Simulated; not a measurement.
# SnO2 (P4_2/mnm): V_O (site 2), q = +1

Wanted: the geometry of V_O (site 2) at charge +1 in SnO2 (P4_2/mnm), and the states that it brings. We take a cell of 54 host atoms with 1 O taken out.

Calculated with an electronic-structure code; plane-wave PAW DFT, r2SCAN; relaxation and single points of a defect supercell at fixed charge in a uniform background.

## 1. The structure

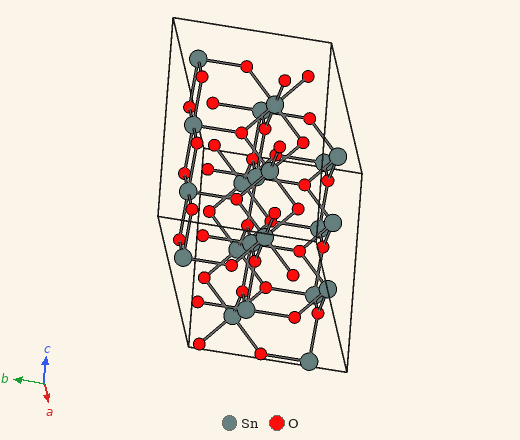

Start, viewed from a free direction; tin teal, oxygen red. Some periodic images of atoms are drawn too.

The cell holds 53 atoms: 18 Sn and 35 O. Cell: a = 10.639 Å, b = 6.728 Å, c = 9.602 Å, α = 90.0°, β = 90.0°, γ = 108.4°. It derives from SnO2 (space group P4_2/mnm). Nearest the centre at fractional (0.537, 0.769, 0.667): Sn41 at 2.06 Å, Sn21 at 2.07 Å, Sn39 at 2.07 Å, O53 at 2.61 Å, O27 at 2.92 Å, O45 at 2.92 Å, O30 at 2.92 Å, O48 at 2.92 Å. The cell carries charge +1.

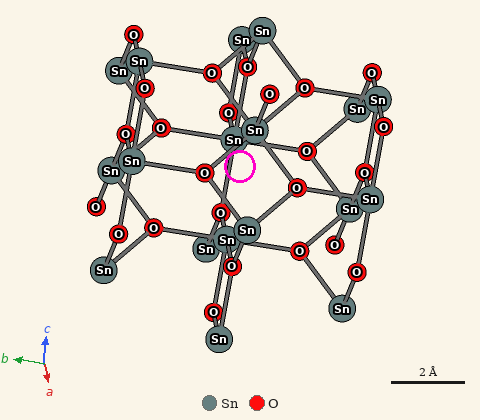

The atoms within 5 Å of the centre. A ring marks the centre wherever it is empty.

Known beforehand: the electronic dielectric constant, (4.60, 4.60, 4.91), and the static one, (13.48, 13.48, 10.42), from a response run on this crystal (DFPT, PBEsol) at that run's own cell.

The cell's shortest repeat is 6.7 Å.

The total moment is held at 1 μB.

## 2. Relaxation, r2SCAN

Each atom starts 0.05 Å or so off its site in a random direction: a symmetric start keeps its symmetry, and would miss off-centre moves and Jahn–Teller distortions. Forces are taken at one point at (¼, ¼, ¼). The cell holds 1 electron fewer than the neutral one, with a uniform background that keeps it neutral on the whole. The electron count is odd, so at least one spin is unpaired; this run locks the moment at 1 μB.

The input, qp1_M1.relax/input.yaml:

```yaml
crystal:
  lattice:
    - [9.51550307, 4.75775154, 0.0]
    - [-4.75775154, 4.75775154, 0.0]
    - [0.0, 0.0, 9.60204439]
  atoms:
    - { symbol: Sn, position: [0.0, 0.5, 0.16666667] }
    - { symbol: Sn, position: [0.33333333, 0.16666667, 0.16666667] }
    - { symbol: Sn, position: [0.66666667, 0.83333333, 0.16666667] }
    - { symbol: Sn, position: [0.0, 0.0, 0.0] }
    - { symbol: Sn, position: [0.33333333, 0.66666667, 0.0] }
    - { symbol: Sn, position: [0.66666667, 0.33333333, 0.0] }
    - { symbol: O, position: [0.0, 0.80594277, 0.16666667] }
    - { symbol: O, position: [0.33333333, 0.47260943, 0.16666667] }
    - { symbol: O, position: [0.66666667, 0.1392761, 0.16666667] }
    - { symbol: O, position: [0.0, 0.19405723, 0.16666667] }
    - { symbol: O, position: [0.33333333, 0.8607239, 0.16666667] }
    - { symbol: O, position: [0.66666667, 0.52739057, 0.16666667] }
    - { symbol: O, position: [0.20396184, 0.10198092, 0.0] }
    - { symbol: O, position: [0.53729518, 0.76864759, 0.0] }
    - { symbol: O, position: [0.87062851, 0.43531426, 0.0] }
    - { symbol: O, position: [0.12937149, 0.56468574, 0.0] }
    - { symbol: O, position: [0.46270482, 0.23135241, 0.0] }
    - { symbol: O, position: [0.79603816, 0.89801908, 0.0] }
    - { symbol: Sn, position: [0.0, 0.5, 0.5] }
    - { symbol: Sn, position: [0.33333333, 0.16666667, 0.5] }
    - { symbol: Sn, position: [0.66666667, 0.83333333, 0.5] }
    - { symbol: Sn, position: [0.0, 0.0, 0.33333333] }
    - { symbol: Sn, position: [0.33333333, 0.66666667, 0.33333333] }
    - { symbol: Sn, position: [0.66666667, 0.33333333, 0.33333333] }
    - { symbol: O, position: [0.0, 0.80594277, 0.5] }
    - { symbol: O, position: [0.33333333, 0.47260943, 0.5] }
    - { symbol: O, position: [0.66666667, 0.1392761, 0.5] }
    - { symbol: O, position: [0.0, 0.19405723, 0.5] }
    - { symbol: O, position: [0.33333333, 0.8607239, 0.5] }
    - { symbol: O, position: [0.66666667, 0.52739057, 0.5] }
    - { symbol: O, position: [0.20396184, 0.10198092, 0.33333333] }
    - { symbol: O, position: [0.53729518, 0.76864759, 0.33333333] }
    - { symbol: O, position: [0.87062851, 0.43531426, 0.33333333] }
    - { symbol: O, position: [0.12937149, 0.56468574, 0.33333333] }
    - { symbol: O, position: [0.46270482, 0.23135241, 0.33333333] }
    - { symbol: O, position: [0.79603816, 0.89801908, 0.33333333] }
    - { symbol: Sn, position: [0.0, 0.5, 0.83333333] }
    - { symbol: Sn, position: [0.33333333, 0.16666667, 0.83333333] }
    - { symbol: Sn, position: [0.66666667, 0.83333333, 0.83333333] }
    - { symbol: Sn, position: [0.0, 0.0, 0.66666667] }
    - { symbol: Sn, position: [0.33333333, 0.66666667, 0.66666667] }
    - { symbol: Sn, position: [0.66666667, 0.33333333, 0.66666667] }
    - { symbol: O, position: [0.0, 0.80594277, 0.83333333] }
    - { symbol: O, position: [0.33333333, 0.47260943, 0.83333333] }
    - { symbol: O, position: [0.66666667, 0.1392761, 0.83333333] }
    - { symbol: O, position: [0.0, 0.19405723, 0.83333333] }
    - { symbol: O, position: [0.33333333, 0.8607239, 0.83333333] }
    - { symbol: O, position: [0.66666667, 0.52739057, 0.83333333] }
    - { symbol: O, position: [0.20396184, 0.10198092, 0.66666667] }
    - { symbol: O, position: [0.87062851, 0.43531426, 0.66666667] }
    - { symbol: O, position: [0.12937149, 0.56468574, 0.66666667] }
    - { symbol: O, position: [0.46270482, 0.23135241, 0.66666667] }
    - { symbol: O, position: [0.79603816, 0.89801908, 0.66666667] }
  host:
    repeats: [1, 1, 3]
    atoms:
      - { symbol: Sn, position: [0.0, 0.5, 0.5] }
      - { symbol: Sn, position: [0.33333333, 0.16666667, 0.5] }
      # ... 16 more atoms of the perfect host
total_charge: 1
basis:
  ecutwfc: 500
  xc_grid: 2
hamiltonian:
  xc: r2scan
  pseudopotentials: { kind: paw, paw: { folder: soft_1 } }
kpoints:
  mp_grid: { grid: [1, 1, 1], shift: [0.25, 0.25, 0.25] }
magnetization:
  spin_polarized: true
  initial_magnetization: 1
  spin_locking: { lock_magnetization: hard }
scf:
  occupations: { method: fixed }
  max_iter: 60
output:
  forces: true
  charged_corrections:
    epsilon: [4.6, 4.6, 4.91]
    static_epsilon: [13.48, 13.48, 10.42]
    defect_position: [0.537295, 0.768648, 0.666667]
relax:
  f_tol: 0.02
  max_steps: 80
  random_displacement: { amplitude: 0.05, seed: 2973 }
checkpoint:
  write: "../qp1_M1.relax.run"
  compress: false
  write_wavefunctions: true
  write_every: 100000
```

Command:

```sh
dft run input.yaml --threads 4 --pin off --max-ram 15073MiB --backend cpu --events-out ev --progress --plain --runs-dir out
```

Numbers of over 12 decimals in the logs are rounded to 6 here.

The log of the run:

```text
[... repeated set-up lines and file paths are left out, and long positions are rounded to six places ...]
Warning: This run holds its total moment fixed (magnetization.spin_locking.lock_magnetization: hard) and mixes its density by anderson or broyden (scf.mixing.algorithm, typed or taken by auto). [...]
Engine: dft, aarch64-unknown-linux-gnu
Pseudopotentials: kind: paw
Pseudopotential: Sn, paw, valence charge 14, recommended cutoff 500 eV (meta_gga), soft_1/Sn.paw
Pseudopotential: O, paw, valence charge 6, recommended cutoff 500 eV (meta_gga), soft_1/O.paw
Functional definition: r2SCAN
  parameter k0 = 0.174
  parameter k1 = 0.065
  parameter a1 = 4.9479
  exchange = r2scan_x(k0 = k0, k1 = k1, a1 = a1)
  correlation = r2scan_c
Crystal: 53 atoms, lattice volume = 652.061 Å³
Basis set: ecut = 500 eV, 16551 PW (Γ), exchange–correlation on 160×100×144 points (8 copies of the dense FFT grid, shifted against one another)
Bands: 284, of which v1, the nominal top of the filled ones, is band 231 counted from 1 (230 counted from 0)
Symmetry: 1 space group operations
k-points: 1
Non-local potential: Sn, projectors of the file, l = 0: 2, l = 1: 2, l = 2: 2, l = 3: 1
Non-local potential: O, projectors of the file, l = 0: 2, l = 1: 2, l = 2: 1
PAW form: soft (Blöchl's): semilocal exchange-correlation on the pseudo side does not see the compensation charge
PAW frozen core: Sn, regenerated for the run's functional (the file was generated under x = pbe(κ = 0.804, μ = 0.219515), c = pbe(β = 0.066725))
PAW frozen core: O, regenerated for the run's functional (the file was generated under x = pbe(κ = 0.804, μ = 0.219515), c = pbe(β = 0.066725))
PAW one-centre angular grid: Sn, 590 points (default); XC on 160 Gauss nodes
PAW one-centre angular grid: O, 302 points (default); XC on 160 Gauss nodes
Initial density: superposition of atomic densities (chi_scale 0.1, normalization cell, long waves kept (reshape's long-wave potential 0.27 eV rms))
Starting moments: Σ|m| = 1 μB on 53 of 53 sites
Initial wavefunctions: pseudopotential atomic-orbital guess
Functional: x = r2scan, c = r2scan; τ floored in thin density (d = 2e-4 eV/Å³)
SCF iter   1: F=—  HF=-128614.869772 eV  |F-HF|=—  |Δ(HF+E_count)|=         —  Δρ=4.30e-2 (↑4.18e-2 ↓4.30e-2)  dr2=3.77e1  dr2_τ=1.13e0  dr2_m=5.22e-2  M=1.000 μB ∫|m|=1.043 μB  β_m=1.20  ethr=3.10e-3  ⟨swp⟩=4.0  Hψ=1806  notcnv=0  defer=102
preconditioner: auto → Resta (q_TF=auto, 2.575 Å⁻¹)  ε∞=3.2  [insulator: Δε(μ)=1.611 eV  Ē_g=21.091 eV  n_scr=180 (ndim 8)  ℏωp=31.2 eV  f_vac=0.001  ε∞_Penn≈3.2]
spin=Collinear: Resta preconditioning applied to the charge; magnetization (m = ρ↑ − ρ↓) channel mixes plain (no charge-response kernel on spin).
SCF iter   2: F=—  HF=-128611.362570 eV  |F-HF|=—  |Δ(HF+E_count)|=    3.51e0  Δρ=2.74e-2 (↑2.74e-2 ↓2.72e-2)  dr2=1.40e1  dr2_τ=9.74e-2  dr2_m=8.39e-4  M=1.000 μB ∫|m|=1.121 μB  β_m=1.20  ethr=3.10e-3  ⟨swp⟩=3.0  Hψ=1078  notcnv=0  defer=100  κ⁻¹=1.0e0(r=1)
SCF iter   3: F=—  HF=-128611.366805 eV  |F-HF|=—  |Δ(HF+E_count)|=   4.23e-3  Δρ=1.38e-2 (↑1.36e-2 ↓1.38e-2)  dr2=2.53e0  dr2_τ=3.41e-2  dr2_m=9.14e-4  M=1.000 μB ∫|m|=1.126 μB  β_m=1.20  ethr=3.03e-3  ⟨swp⟩=3.0  Hψ=1010  notcnv=0  defer=101  κ⁻¹=8.3e-2(r=2)
SCF iter   4: F=—  HF=-128611.539494 eV  |F-HF|=—  |Δ(HF+E_count)|=   1.73e-1  Δρ=6.40e-3 (↑6.40e-3 ↓6.37e-3)  dr2=4.55e-1  dr2_τ=1.15e-2  dr2_m=3.90e-4  M=1.000 μB ∫|m|=1.118 μB  β_m=1.20  ethr=5.48e-4  ⟨swp⟩=3.0  Hψ=935  notcnv=0  defer=103  κ⁻¹=1.4e-2(r=3)
SCF iter   5: F=—  HF=-128611.611978 eV  |F-HF|=—  |Δ(HF+E_count)|=   7.25e-2  Δρ=1.41e-3 (↑1.41e-3 ↓1.35e-3)  dr2=2.48e-2  dr2_τ=5.95e-4  dr2_m=2.21e-4  M=1.000 μB ∫|m|=1.119 μB  β_m=1.20  ethr=9.88e-5  ⟨swp⟩=2.5  Hψ=666  notcnv=0  defer=103  κ⁻¹=4.7e-4(r=4)
SCF iter   6: F=—  HF=-128611.624449 eV  |F-HF|=—  |Δ(HF+E_count)|=   1.25e-2  Δρ=7.66e-4 (↑7.08e-4 ↓7.66e-4)  dr2=6.33e-3  dr2_τ=1.60e-4  dr2_m=1.39e-4  M=1.000 μB ∫|m|=1.122 μB  β_m=1.20  ethr=5.38e-6  ⟨swp⟩=2.0  Hψ=894  notcnv=0  defer=103  κ⁻¹=3.0e-4(r=5)
SCF iter   7: F=—  HF=-128611.628904 eV  |F-HF|=—  |Δ(HF+E_count)|=   4.46e-3  Δρ=2.56e-4 (↑2.50e-4 ↓2.56e-4)  dr2=7.79e-4  dr2_τ=1.95e-5  dr2_m=5.22e-6  M=1.000 μB ∫|m|=1.122 μB  β_m=1.20  ethr=1.37e-6  ⟨swp⟩=2.0  Hψ=1033  notcnv=0  defer=103  κ⁻¹=1.8e-5(r=6)
SCF iter   8: F=—  HF=-128611.628898 eV  |F-HF|=—  |Δ(HF+E_count)|=   6.01e-6  Δρ=1.05e-4 (↑1.05e-4 ↓9.90e-5)  dr2=1.67e-4  dr2_τ=3.46e-6  dr2_m=2.03e-6  M=1.000 μB ∫|m|=1.121 μB  β_m=1.20  ethr=1.69e-7  ⟨swp⟩=2.0  Hψ=884  notcnv=0  defer=103  κ⁻¹=7.0e-6(r=7)
SCF iter   9: F=—  HF=-128611.628926 eV  |F-HF|=—  |Δ(HF+E_count)|=   2.77e-5  Δρ=2.88e-5 (↑2.87e-5 ↓2.88e-5)  dr2=1.33e-5  dr2_τ=2.85e-7  dr2_m=3.63e-7  M=1.000 μB ∫|m|=1.121 μB  β_m=1.20  ethr=3.62e-8  ⟨swp⟩=2.0  Hψ=931  notcnv=0  defer=103  κ⁻¹=1.2e-6(r=8)
SCF iter  10: F=-128611.628938 eV  HF=-128611.628937 eV  |F-HF|=9.01e-7  |Δ(HF+E_count)|=   1.12e-5  Δρ=1.77e-5 (↑1.75e-5 ↓1.77e-5)  dr2=3.78e-6  dr2_τ=1.20e-7  dr2_m=2.21e-8  M=1.000 μB ∫|m|=1.121 μB  ethr=2.17e-9  ⟨swp⟩=3.5  Hψ=1463  notcnv=0
SCF 1 converged in 10 iterations: F = -128611.628938 eV  dr2 = 3.78e-6
  greatest PAW one-centre occupation: 0.995 electrons in one spin orbital (limit 2), on the Sn atom at site 37 (counted from 0), in its partial waves of l = 2
relax step   1: F+E_penalty+E_count = -128611.62893788 eV  Δ(F+E_penalty+E_count) = +0.000e0 eV  max|allowed force component| = 1.830e0 eV/Å  Δτ_max = 0.0000 Å  (10 SCF iters, dr2 threshold 1.00e-5 eV, accepted)
[... the SCF cycles and remarks between the steps are left out from here to the last step ...]
relax step   2: F+E_penalty+E_count = -128612.85762595 eV  Δ(F+E_penalty+E_count) = -1.229e0 eV  max|allowed force component| = 9.974e-1 eV/Å  Δτ_max = 0.1100 Å  (7 SCF iters, dr2 threshold 1.00e-4 eV, accepted)
relax step   3: F+E_penalty+E_count = -128613.08504349 eV  Δ(F+E_penalty+E_count) = -2.274e-1 eV  max|allowed force component| = 4.696e-2 eV/Å  Δτ_max = 0.0575 Å  (7 SCF iters, dr2 threshold 6.22e-5 eV, accepted)
relax step   4: F+E_penalty+E_count = -128613.08504916 eV  Δ(F+E_penalty+E_count) = -5.668e-6 eV  max|allowed force component| = 4.617e-2 eV/Å  Δτ_max = 0.0000 Å  (5 SCF iters, accepted)
relax step   5: F+E_penalty+E_count = -128613.08637042 eV  Δ(F+E_penalty+E_count) = -1.321e-3 eV  max|allowed force component| = 2.976e-2 eV/Å  Δτ_max = 0.0043 Å  (8 SCF iters, accepted)
relax step   6: F+E_penalty+E_count = -128613.08624928 eV  Δ(F+E_penalty+E_count) = +1.211e-4 eV  max|allowed force component| = 2.953e-2 eV/Å  Δτ_max = 0.0061 Å  (8 SCF iters, rejected (line search))
SCF iter   1: F=—  HF=-128613.085284 eV  |F-HF|=—  |Δ(HF+E_count)|=         —  Δρ=4.20e-4 (↑4.15e-4 ↓4.20e-4)  dr2=1.38e-3  dr2_τ=8.12e-3  dr2_m=9.21e-6  M=1.000 μB ∫|m|=1.098 μB  β_m=1.20  ethr=2.57e-6  ⟨swp⟩=5.0  Hψ=1275  notcnv=0  defer=103
SCF iter   2: F=—  HF=-128613.087023 eV  |F-HF|=—  |Δ(HF+E_count)|=   1.74e-3  Δρ=2.85e-4 (↑2.85e-4 ↓2.84e-4)  dr2=7.60e-4  dr2_τ=1.66e-5  dr2_m=1.79e-7  M=1.000 μB ∫|m|=1.098 μB  β_m=1.20  ethr=2.99e-7  ⟨swp⟩=2.0  Hψ=1081  notcnv=0  defer=103  κ⁻¹=1.0e0(r=1)
SCF iter   3: F=—  HF=-128613.087040 eV  |F-HF|=—  |Δ(HF+E_count)|=   1.71e-5  Δρ=1.67e-4 (↑1.67e-4 ↓1.67e-4)  dr2=2.92e-4  dr2_τ=7.18e-6  dr2_m=7.81e-8  M=1.000 μB ∫|m|=1.098 μB  β_m=1.20  ethr=1.65e-7  ⟨swp⟩=1.0  Hψ=470  notcnv=0  defer=98  κ⁻¹=1.4e-2(r=2)
SCF iter   4: F=—  HF=-128613.087090 eV  |F-HF|=—  |Δ(HF+E_count)|=   4.99e-5  Δρ=3.12e-5 (↑3.12e-5 ↓3.12e-5)  dr2=2.10e-5  dr2_τ=2.19e-7  dr2_m=1.90e-8  M=1.000 μB ∫|m|=1.098 μB  β_m=1.20  ethr=6.34e-8  ⟨swp⟩=2.0  Hψ=929  notcnv=0  defer=98  κ⁻¹=2.3e-4(r=3)
SCF iter   5: F=—  HF=-128613.086778 eV  |F-HF|=—  |Δ(HF+E_count)|=   3.12e-4  Δρ=1.93e-5 (↑1.93e-5 ↓1.91e-5)  dr2=5.64e-6  dr2_τ=1.02e-7  dr2_m=2.82e-8  M=1.000 μB ∫|m|=1.098 μB  β_m=1.20  ethr=4.55e-9  ⟨swp⟩=3.0  Hψ=942  notcnv=0  defer=98  κ⁻¹=1.7e-4(r=4)
SCF iter   6: F=—  HF=-128613.086780 eV  |F-HF|=—  |Δ(HF+E_count)|=   2.14e-6  Δρ=8.18e-6 (↑7.92e-6 ↓8.18e-6)  dr2=6.95e-7  dr2_τ=2.18e-8  dr2_m=8.23e-9  M=1.000 μB ∫|m|=1.098 μB  β_m=1.20  ethr=1.22e-9  ⟨swp⟩=2.0  Hψ=931  notcnv=0  defer=98  κ⁻¹=4.9e-5(r=5)
SCF iter   7: F=—  HF=-128613.086780 eV  |F-HF|=—  |Δ(HF+E_count)|=   5.48e-7  Δρ=4.34e-6 (↑4.31e-6 ↓4.34e-6)  dr2=2.05e-7  dr2_τ=6.64e-9  dr2_m=1.75e-9  M=1.000 μB ∫|m|=1.098 μB  β_m=1.20  ethr=1.51e-10  ⟨swp⟩=2.0  Hψ=734  notcnv=0  defer=98  κ⁻¹=1.1e-5(r=6)
SCF iter   8: F=-128613.086781 eV  HF=-128613.086781 eV  |F-HF|=6.02e-8  |Δ(HF+E_count)|=   2.73e-7  Δρ=2.37e-6 (↑2.37e-6 ↓2.37e-6)  dr2=6.75e-8  dr2_τ=1.37e-9  dr2_m=3.42e-10  M=1.000 μB ∫|m|=1.098 μB  ethr=2.17e-11  ⟨swp⟩=3.5  Hψ=1499  notcnv=0
SCF 7 converged in 8 iterations: F = -128613.086781 eV  dr2 = 6.75e-8
relax step   7: F+E_penalty+E_count = -128613.08678057 eV  Δ(F+E_penalty+E_count) = -4.102e-4 eV  max|allowed force component| = 1.619e-2 eV/Å  Δτ_max = 0.0030 Å  (8 SCF iters, accepted)
NSCF: frozen V_eff on 1 k-points
the band table was solved once a step of the walk had ended and its energy, with any forces and stress, was formed, with the checks that follow a solve (2563 applications of the Hamiltonian). They found nothing against the state; [...]
iter 1 solved again at ethr=1.47e-11 eV; its pass at ethr=3.10e-3 eV (dr2=6.75e-8 eV) is discarded
SCF iter   1: F=—  HF=-128613.086781 eV  |F-HF|=—  |Δ(HF+E_count)|=         —  Δρ=2.37e-6 (↑2.37e-6 ↓2.37e-6)  dr2=6.75e-8  dr2_τ=1.37e-9  dr2_m=3.42e-10  M=1.000 μB ∫|m|=1.098 μB  β_m=1.20  ethr=1.47e-11  ⟨swp⟩=1.0  Hψ=1580  notcnv=0
SCF iter   2: F=-128613.086781 eV  HF=-128613.086781 eV  |F-HF|=3.65e-8  |Δ(HF+E_count)|=   2.99e-8  Δρ=1.75e-6 (↑1.75e-6 ↓1.75e-6)  dr2=3.81e-8  dr2_τ=7.99e-10  dr2_m=1.88e-11  M=1.000 μB ∫|m|=1.098 μB  ethr=1.46e-11  ⟨swp⟩=3.0  Hψ=1153  notcnv=0
SCF 8 converged in 2 iterations: F = -128613.086781 eV  dr2 = 3.81e-8
NSCF: frozen V_eff on 1 k-points
the band table was solved once a step of the walk had ended and its energy, with any forces and stress, was formed, with the checks that follow a solve (1822 applications of the Hamiltonian). They found nothing against the state; [...]
SCF converged after 2 iterations
Stability not checked: this state was not tested for a lower state beside it, because the mixer in use, unlike msr1, does not test its closes by its own steps (another_mixer; see scf.mixing.algorithm and scf.lower_state_search)
Magnetization: 1.0000 μB (231.0000 up, 230.0000 down)
Absolute magnetization: 1.1069 μB (∫|ρ↑−ρ↓|, with the PAW one-centre terms)
Spin contamination: 0.0028 ħ² per cell (⟨S²⟩ above its minimum at these occupations)
Per-site moments (μB) at R_I (Å): [(0.000251396, 0.848187), (0.00026795, 0.849352), (0.0014403, 0.847430), [... 50 left out ...]
Free energy (F): -128613.086781 eV
Harris-Foulkes:  -128613.086781 eV  (|F-HF|=3.65e-8)
Internal energy: -128613.086781 eV  (E = F + TS)
E sigma→0 (E₀):  -128613.086781 eV
Fermi energy:    10.254447 (↑ 10.254447, ↓ 8.517625) eV
--- Per-component energies (eV) ---
  E_band       = -1514.350044
  E_kinetic    = 9004.236628
  E_local      = -28985.194369  (includes V_loc(G=0)·N_el)
  E_nonlocal   = 4426.072794
  E_hartree    = 13250.321534
  E_xc         = -4534.333840
  E_vxc        = -5065.808426  (∫ρ·V_xc dr)
  E_paw        = -84972.769067  (= ΣΔE_a)
  E_vpaw       = -7712.231201  (= ΣTr[D̂ρ^β])
  E_aug_tail   = 0.010874  (compensation charges beyond the density's cutoff)
  E_vtau       = 317.920752  (kinetic-family band-sum trace: ∫τ·v_τ [+ j·A + Jᵃ·Aᵃ] dr)
  E_ewald      = -36813.549176
  E_core_change = 12.117842  (= ΣΔE_core)
  E_smearing   = -0.000000  (= −TS)
  E_closure    = 0.000000  (closes the sum)
  E_deformation_potential = 17.507002  (in the stress; not in F)
  Σ components = -128613.086781   (vs F -128613.086781, Δ=0.00e0)
--- Forces (eV/Å), atoms counted from 1 ---
  atom   1  Sn     0.00574964    -0.00096864    -0.00177260
  atom   2  Sn    -0.00468753    -0.00404849    -0.00046325
  [... 18 atoms left out ...]
  atom  21  Sn     0.00371274     0.00273703    -0.00185744
  [... 4 atoms left out ...]
  atom  26  O      0.00113320     0.00253645     0.00349776
  atom  27  O      0.00068078     0.00017359     0.00027880
  [... 2 atoms left out ...]
  atom  30  O     -0.00029060     0.00066219    -0.00095735
  [... 8 atoms left out ...]
  atom  39  Sn    -0.01615332    -0.00970310    -0.00258705
  [... 1 atom left out ...]
  atom  41  Sn    -0.01004750    -0.01051210     0.00383866
  [... 2 atoms left out ...]
  atom  44  O      0.00081354     0.00057610    -0.00454390
  atom  45  O      0.00364922     0.00119676     0.00101568
  [... 2 atoms left out ...]
  atom  48  O      0.00232142     0.00021023    -0.00020778
  [... 4 atoms left out ...]
  atom  53  O      0.00738624     0.00993424    -0.00766228
  max |Σ_I F_I| component: 1.81e-3 eV/Å
--- Charged-cell corrections in eV (Makov–Payne, q = +1.000 e, ε = [13.480, 13.480, 10.420]) ---
  F (periodic)     = -128613.086781  (uncorrected; the corrections below are reported, never added to it)
  E_corr1          = +0.176891  (monopole, q²α_M/2ε̄L, of the cell on which ε is isotropic)
  F Makov-Payne    = -128612.909890  (F + E_corr1; no measured alignment; for a localised charge, not one spread in a band: unchecked)
  no potential alignment in this run, which stands beside a crystal: run the host's input off dft write-host-input, and read the two finished runs by dft place-levels (neither reads a slab, a wire or a sheet, whose cell leaves a vacuum)
--- Band table (eV) ---
  k-point 0 ↑: bands = ["-12.8405", "-12.8218", "-12.8101", "-12.7351", [... 276 left out ...] "20.4840", "20.5759", "20.6918", "20.7633"]
  k-point 0 ↓: bands = ["-12.8202", "-12.8051", "-12.7957", "-12.7172", [... 276 left out ...] "20.5045", "20.5909", "20.7125", "20.8116"]
--- Relaxed structure (7 steps of the walk, 6 accepted, 0 SCFs on fresh bases) ---
  F+E_penalty+E_count = -128613.08678057 eV   max|allowed force component| = 1.619e-2 eV/Å
  atoms:
    - { symbol: Sn, position: [0.001443, 0.500091, 0.166247] }
    - { symbol: Sn, position: [0.333373, 0.166172, 0.166240] }
    [... 18 atoms left out ...]
    - { symbol: Sn, position: [0.672004, 0.835256, 0.494315] }
    [... 4 atoms left out ...]
    - { symbol: O, position: [0.338564, 0.476397, 0.502425] }
    - { symbol: O, position: [0.663172, 0.135511, 0.500557] }
    [... 2 atoms left out ...]
    - { symbol: O, position: [0.664108, 0.526634, 0.500515] }
    [... 8 atoms left out ...]
    - { symbol: Sn, position: [0.672549, 0.835725, 0.838454] }
    [... 1 atom left out ...]
    - { symbol: Sn, position: [0.320811, 0.659856, 0.666177] }
    [... 2 atoms left out ...]
    - { symbol: O, position: [0.338919, 0.476685, 0.829971] }
    - { symbol: O, position: [0.663377, 0.135785, 0.831970] }
    [... 2 atoms left out ...]
    - { symbol: O, position: [0.663834, 0.526734, 0.831980] }
    [... 4 atoms left out ...]
    - { symbol: O, position: [0.791907, 0.895533, 0.666305] }
```

The job ended after 3.4 min (4 threads of Arm Neoverse V2, shared host; peak memory 2.9 GiB).

(Continued in part 2 of 2.)

[Logs are printed without paths, hosts, clocks, repeated set-up lines and the standing remarks that a program may print on its own settings, such as how far it seeks lower states.]

[Hosts, paths, dates, database ids (printed as entryN), source tags and the programs' standing remarks are cut or masked in the printed files.]

[A defect's name tells the site on which it was built; relaxed atoms can leave that site.]

[For some hosts the program warned that the k-mesh of the response run may be too coarse for force constants and the static dielectric constant; such warnings are not shown here.]
